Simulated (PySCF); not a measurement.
## Tune calculation, with input and output: HfO$_{2}$

System: HfO$_{2}$ (Fm-3m, 3 atoms in the cell).
Method: Kohn-Sham DFT of a periodic cell in Gaussian orbitals, BLYP, DZVP-MOLOPT-SR/GTH-PBE, no spin polarisation (PySCF 2.14.0).

The structure derives from an entry of the Crystallography Open Database. It belongs to a series of runs on one base structure; here: initial guess = atom.

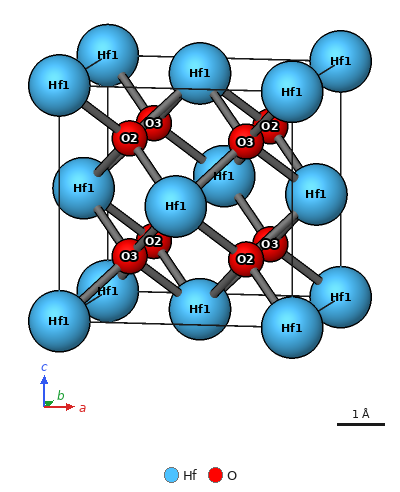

Figure 1. The structure as given in the input (ball-and-stick view of the cell 4 times as large as that of the calculation, set on its symmetry axes, seen slightly off an axis; atoms are numbered from 1 in the order of the input).

### Input file
```python
import json
import numpy as np
from pyscf.pbc import gto, scf, dft, df

cell = gto.Cell()
cell.a = '''
  0.0000000000    2.5575000000    2.5575000000
  2.5575000000    0.0000000000    2.5575000000
  2.5575000000    2.5575000000    0.0000000000'''
cell.atom = '''
Hf   0.0000000000    0.0000000000    0.0000000000
O    3.8362500000    3.8362500000    3.8362500000
O    1.2787500000    1.2787500000    1.2787500000'''
cell.unit = 'A'
cell.basis = {'Hf': 'DZVP-MOLOPT-SR-GTH-q12', 'O': 'DZVP-MOLOPT-SR-GTH-q6'}
cell.pseudo = {'Hf': 'GTH-PBE-q12', 'O': 'GTH-PBE-q6'}
cell.ke_cutoff = 200  # hartree
cell.exp_to_discard = 0.02
cell.precision = 1e-08
cell.space_group_symmetry = True
cell.symmorphic = False
cell.max_memory = 26880  # MB
cell.verbose = 4
cell.build()

res = {}
kpts = cell.make_kpts([2, 2, 2], space_group_symmetry=True, time_reversal_symmetry=True)
cell.space_group_symmetry = False  # the mesh holds the operations; no search on the supercells of the integral code
mf = dft.KRKS(cell, kpts, xc='blyp')
mf = mf.multigrid_numint()
mf = mf.smearing(sigma=0.00183747, method='fermi')  # hartree
mf.conv_tol = 1e-07
mf.max_cycle = 100
mf.init_guess = 'atom'

mf.kernel()
res.update(converged=bool(mf.converged), e_tot=mf.e_tot, nelec=cell.nelectron, nao=cell.nao, mesh=list(map(int, cell.mesh)), a=cell.lattice_vectors().tolist(), coords=cell.atom_coords().tolist(),
           mo_energy=[np.real(x).tolist() for x in mf.mo_energy], mo_occ=[np.real(x).tolist() for x in mf.mo_occ])
res.update(e_free=mf.e_free, e_zero=mf.e_zero)
res.update(kpts=kpts.kpts_scaled_ibz.tolist(), weights=kpts.weights_ibz.tolist())
res['parts'] = {k: float(np.real(v)) for k, v in mf.scf_summary.items() if np.isscalar(v)}
json.dump(res, open('results.json', 'w'))
if not mf.converged:
    raise SystemExit('SCF not converged')

print('levels (eV)')
for i, kp in enumerate(res['kpts'][:40]):
    print('k %7.4f %7.4f %7.4f  ' % tuple(kp), ' '.join('%.3f' % (x * 27.211386) for x in res['mo_energy'][i][:17]))

mf = mf.to_khf()  # unfold to the whole mesh
kpts = mf.kpts
# Mulliken populations
dm, s = np.asarray(mf.make_rdm1()), np.asarray(mf.get_ovlp())
sites = cell.aoslice_by_atom()[:, 2:]
tot = np.einsum('kij,kji->i', dm, s).real / len(kpts)
res['mulliken'] = [cell.atom_charge(i) - tot[a0:a1].sum() for i, (a0, a1) in enumerate(sites)]
print('Mulliken charges', np.round(res['mulliken'], 5))
res['meta_lowdin'] = mf.mulliken_meta()[1].tolist()
res['done'] = True
json.dump(res, open('results.json', 'w'))
```

Hardware: 2 threads of Arm Neoverse N1, 90 GiB of memory available, host not shared.

Launch command:
```bash
OMP_NUM_THREADS=2 python -u run.py > log
```

### What the program printed
```
Discarded 0 diffused primitive functions, 0 contracted functions

PySCF version 2.14.0

[INPUT] verbose = 4
[INPUT] num. atoms = 3
[INPUT] num. electrons = 24
[INPUT] charge = 0
[INPUT] spin (= nelec alpha-beta = 2S) = 0
[INPUT] symmetry False subgroup None
[INPUT] Mole.unit = A
[INPUT] Symbol           X                Y                Z      unit          X                Y                Z       unit  Magmom
[INPUT]  1 Hf     0.000000000000   0.000000000000   0.000000000000 AA    0.000000000000   0.000000000000   0.000000000000 Bohr   0.0
[INPUT]  2 O      3.836250000000   3.836250000000   3.836250000000 AA    7.249461845363   7.249461845363   7.249461845363 Bohr   0.0
[INPUT]  3 O      1.278750000000   1.278750000000   1.278750000000 AA    2.416487281788   2.416487281788   2.416487281788 Bohr   0.0

nuclear repulsion = -67.2333631176921
number of shells = 10
number of NR pGTOs = 186
number of NR cGTOs = 52
basis = {'Hf': 'DZVP-MOLOPT-SR-GTH-q12', 'O': 'DZVP-MOLOPT-SR-GTH-q6'}
ecp = {}
lattice vectors  a1 [0.000000000, 4.832974564, 4.832974564]
                 a2 [4.832974564, 0.000000000, 4.832974564]
                 a3 [4.832974564, 4.832974564, 0.000000000]
dimension = 3
low_dim_ft_type = None
Cell volume = 225.774
exp_to_discard = 0.02
rcut = 33.84147519921869 (nimgs = [7 7 7])
precision = 1e-08
pseudo = {'Hf': 'GTH-PBE-q12', 'O': 'GTH-PBE-q6'}
ke_cutoff = 200
    = [45 45 45] mesh (91125 PWs)
[Cell] Point group symbol:  m-3m
time reversal: False
k-points in IBZ                         weights
  0:  0.000000,  0.000000,  0.000000    1/8
  1:  0.500000,  0.500000,  0.000000    3/8
  2:  0.500000,  0.500000,  0.500000    4/8

******** <class 'pyscf.pbc.scf.smearing.SmearingKsymAdaptedKRKS'> ********
method = SmearingKsymAdaptedKRKS
initial guess = atom
damping factor = 0
level_shift factor = 0
DIIS = <class 'pyscf.scf.diis.CDIIS'>
diis_start_cycle = 1
diis_space = 8
diis_damp = 0
SCF conv_tol = 1e-07
SCF conv_tol_grad = None
SCF max_cycles = 100
direct_scf = True
direct_scf_tol = 1e-13

******** PBC SCF flags ********
N kpts (BZ) = 8
N kpts (IBZ) = 3
Exchange divergence treatment (exxdiv) = ewald
    madelung (= occupied orbital energy shift) = 0.23716564270111629
    Total energy shift due to Ewald probe charge = -1/2 * Nelec*madelung = -2.84598771241
DF object = <pyscf.pbc.df.fft.FFTDF object>
XC functionals = blyp
small_rho_cutoff = 0
Uniform grid, mesh = [45 45 45]
Set gradient conv threshold to 0.000316228
Spherically averaged atomic HF for {'O', 'Hf'}

******** <class 'pyscf.scf.atom_hf_pp.AtomSCFPP'> ********
method = AtomSCFPP
initial guess = minao
damping factor = 0
level_shift factor = 0
DIIS = <class 'pyscf.scf.diis.CDIIS'>
diis_start_cycle = 1
diis_space = 8
diis_damp = 0
SCF conv_tol = 1e-09
SCF conv_tol_grad = None
SCF max_cycles = 50
direct_scf = True
direct_scf_tol = 1e-13
atom = Hf
Set gradient conv threshold to 3.16228e-05
Initial guess from minao.
tot grids = 23792
UserWarning: Function mol.dumps drops attribute lattice_symmetry because it is not JSON-serializable
init E= -48.0996894537889
cycle= 1 E= -48.186417246287  delta_E= -0.0867  |g|=    0  |ddm|= 0.288
cycle= 2 E= -48.1864573914053  delta_E= -4.01e-05  |g|=    0  |ddm|= 0.00855
cycle= 3 E= -48.1864575560448  delta_E= -1.65e-07  |g|=    0  |ddm|= 0.000629
cycle= 4 E= -48.1864575570146  delta_E= -9.7e-10  |g|=    0  |ddm|= 4.65e-05
Extra cycle  E= -48.1864575570165  delta_E= -1.88e-12  |g|=    0  |ddm|= 2.85e-06
Atomic HF for atom  Hf  converged. SCF energy = -48.1864575570165

******** <class 'pyscf.scf.atom_hf_pp.AtomSCFPP'> ********
method = AtomSCFPP
initial guess = minao
damping factor = 0
level_shift factor = 0
DIIS = <class 'pyscf.scf.diis.CDIIS'>
diis_start_cycle = 1
diis_space = 8
diis_damp = 0
SCF conv_tol = 1e-09
SCF conv_tol_grad = None
SCF max_cycles = 50
direct_scf = True
direct_scf_tol = 1e-13
atom = O
Set gradient conv threshold to 3.16228e-05
Initial guess from minao.
tot grids = 14088
init E= -15.1414851660603
cycle= 1 E= -15.1504226133877  delta_E= -0.00894  |g|=    0  |ddm|= 0.315
cycle= 2 E= -15.1519224909351  delta_E= -0.0015  |g|=    0  |ddm|= 0.13
cycle= 3 E= -15.1522713568324  delta_E= -0.000349  |g|=    0  |ddm|= 0.0418
cycle= 4 E= -15.1522725142987  delta_E= -1.16e-06  |g|=    0  |ddm|= 0.00264
cycle= 5 E= -15.1522725143037  delta_E= -4.98e-12  |g|=    0  |ddm|= 3.59e-06
Extra cycle  E= -15.1522725143045  delta_E= -8.49e-13  |g|=    0  |ddm|= 2.55e-06
Atomic HF for atom  O  converged. SCF energy = -15.1522725143045

nelec by numeric integration = 23.999999999999137
init E= -81.6226672221725
    sigma = 0.00183747  Optimized mu = 0.395021230774  entropy = -0
nelec by numeric integration = 23.999999999983743
    Total E(T) = -80.8322813909691  Free energy = -80.8322813909691  E0 = -80.8322813909691
cycle= 1 E= -80.8322813909691  delta_E= 0.79  |g|= 2.19  |ddm|=  5.8
    sigma = 0.00183747  Optimized mu = 0.570086012973  entropy = 0.477445573642
nelec by numeric integration = 24.00000000000746
    Total E(T) = -74.1782479138609  Free energy = -74.1791252057791  E0 = -74.17868655982
cycle= 2 E= -74.1782479138609  delta_E= 6.65  |g|= 7.12  |ddm|= 12.1
    sigma = 0.00183747  Optimized mu = 0.559853365363  entropy = -0
nelec by numeric integration = 23.999999999986052
    Total E(T) = -81.4138243914008  Free energy = -81.4138243914008  E0 = -81.4138243914008
cycle= 3 E= -81.4138243914008  delta_E= -7.24  |g|= 0.715  |ddm|=   11
    sigma = 0.00183747  Optimized mu = 0.517382974388  entropy = -0
nelec by numeric integration = 23.999999999981245
    Total E(T) = -81.4516895538345  Free energy = -81.4516895538345  E0 = -81.4516895538345
cycle= 4 E= -81.4516895538345  delta_E= -0.0379  |g|= 0.222  |ddm|= 2.24
    sigma = 0.00183747  Optimized mu = 0.522323365252  entropy = 6.50265276026e-15
nelec by numeric integration = 23.999999999981707
    Total E(T) = -81.4590869150007  Free energy = -81.4590869150007  E0 = -81.4590869150007
cycle= 5 E= -81.4590869150007  delta_E= -0.0074  |g|= 0.032  |ddm|= 0.333
    sigma = 0.00183747  Optimized mu = 0.519492040811  entropy = 6.91773256425e-14
nelec by numeric integration = 23.999999999981608
    Total E(T) = -81.4592143768357  Free energy = -81.4592143768357  E0 = -81.4592143768357
cycle= 6 E= -81.4592143768357  delta_E= -0.000127  |g|= 0.00177  |ddm|= 0.0511
    sigma = 0.00183747  Optimized mu = 0.519353931985  entropy = 7.4754889141e-14
nelec by numeric integration = 23.999999999981625
    Total E(T) = -81.4592147613284  Free energy = -81.4592147613284  E0 = -81.4592147613284
cycle= 7 E= -81.4592147613284  delta_E= -3.84e-07  |g|= 9.71e-06  |ddm|= 0.0029
    sigma = 0.00183747  Optimized mu = 0.519357843403  entropy = 7.47550083232e-14
nelec by numeric integration = 23.999999999981615
    Total E(T) = -81.4592147613573  Free energy = -81.4592147613573  E0 = -81.4592147613573
cycle= 8 E= -81.4592147613573  delta_E= -2.89e-11  |g|= 5.61e-07  |ddm|= 4.29e-05
    sigma = 0.00183747  Optimized mu = 0.519357700579  entropy = 7.4755004086e-14
nelec by numeric integration = 23.999999999981583
    Total E(T) = -81.4592147613567  Free energy = -81.4592147613567  E0 = -81.4592147613567
Extra cycle  E= -81.4592147613567  delta_E= 6.39e-13  |g|= 1.09e-06  |ddm|= 2.78e-06
converged SCF energy = -81.4592147613567
levels (eV)
k  0.0000  0.0000  0.0000   -47.683 -17.934 -17.934 -17.934 -5.945 -3.144 7.279 7.279 7.279 11.895 11.896 11.896 16.119 16.119 18.435 22.352 22.352
k  0.5000  0.5000  0.0000   -47.666 -18.296 -18.035 -18.035 -4.352 -4.068 6.240 9.079 9.080 10.977 10.977 12.459 16.253 17.576 18.684 20.195 20.195
k  0.5000  0.5000  0.5000   -47.671 -18.278 -17.975 -17.975 -4.837 -3.847 8.291 8.291 9.528 9.820 10.681 10.681 16.772 16.772 18.967 21.389 21.389
Mulliken charges [ 1.57654 -0.78827 -0.78827]
 ** Mulliken pop on meta-lowdin orthogonal AOs **
 ** Mulliken pop  **
pop of  0 Hf 5s           1.98730
pop of  0 Hf 6s           0.45602
pop of  0 Hf 7s           0.00010
pop of  0 Hf 5px          1.99974
pop of  0 Hf 5py          1.99974
pop of  0 Hf 5pz          1.99974
pop of  0 Hf 6px          0.00736
pop of  0 Hf 6py          0.00736
pop of  0 Hf 6pz          0.00736
pop of  0 Hf 5dxy         0.47775
pop of  0 Hf 5dyz         0.47775
pop of  0 Hf 5dz^2        0.17688
pop of  0 Hf 5dxz         0.47775
pop of  0 Hf 5dx2-y2      0.17688
pop of  0 Hf 6dxy         0.00003
pop of  0 Hf 6dyz         0.00003
pop of  0 Hf 6dz^2        0.00002
pop of  0 Hf 6dxz         0.00003
pop of  0 Hf 6dx2-y2      0.00002
pop of  0 Hf 5f-3         0.00228
pop of  0 Hf 5f-2         0.01562
pop of  0 Hf 5f-1         0.00178
pop of  0 Hf 5f+0         0.00302
pop of  0 Hf 5f+1         0.00178
pop of  0 Hf 5f+2         0.00104
pop of  0 Hf 5f+3         0.00228
pop of  1 O 2s            1.76033
pop of  1 O 3s            0.00172
pop of  1 O 2px           1.68943
pop of  1 O 2py           1.68943
pop of  1 O 2pz           1.68943
pop of  1 O 3px           0.00910
pop of  1 O 3py           0.00910
pop of  1 O 3pz           0.00910
pop of  1 O 3dxy          0.00028
pop of  1 O 3dyz          0.00028
pop of  1 O 3dz^2         0.00086
pop of  1 O 3dxz          0.00028
pop of  1 O 3dx2-y2       0.00086
pop of  2 O 2s            1.76033
pop of  2 O 3s            0.00172
pop of  2 O 2px           1.68943
pop of  2 O 2py           1.68943
pop of  2 O 2pz           1.68943
pop of  2 O 3px           0.00910
pop of  2 O 3py           0.00910
pop of  2 O 3pz           0.00910
pop of  2 O 3dxy          0.00028
pop of  2 O 3dyz          0.00028
pop of  2 O 3dz^2         0.00086
pop of  2 O 3dxz          0.00028
pop of  2 O 3dx2-y2       0.00086
 ** Mulliken atomic charges  **
charge of    0Hf =      1.72034
charge of    1O =     -0.86017
charge of    2O =     -0.86017
```

### Summary

| quantity | value |
| --- | --- |
| outcome | converged |
| space group (tolerance 0.01 Å) | Fm-3m (225) |
| electrons treated | 24 |
| free energy | −2216.6182 eV |
| total energy | −2216.6182 eV |
| Fermi energy of the self-consistent step | 14.132 eV |
| gap on the k-point mesh | 3.66 eV |
| wall time | 9.4 min (CPU time 19 min) |
| peak memory | 1.2 GiB |

### Remarks

Points of doubt noted for this run: coarse mesh; density mesh low for hard elements. Spin–orbit coupling is left out, which matters for Hf. The k-point mesh is coarse for a cell of this size, so the results may not be converged.
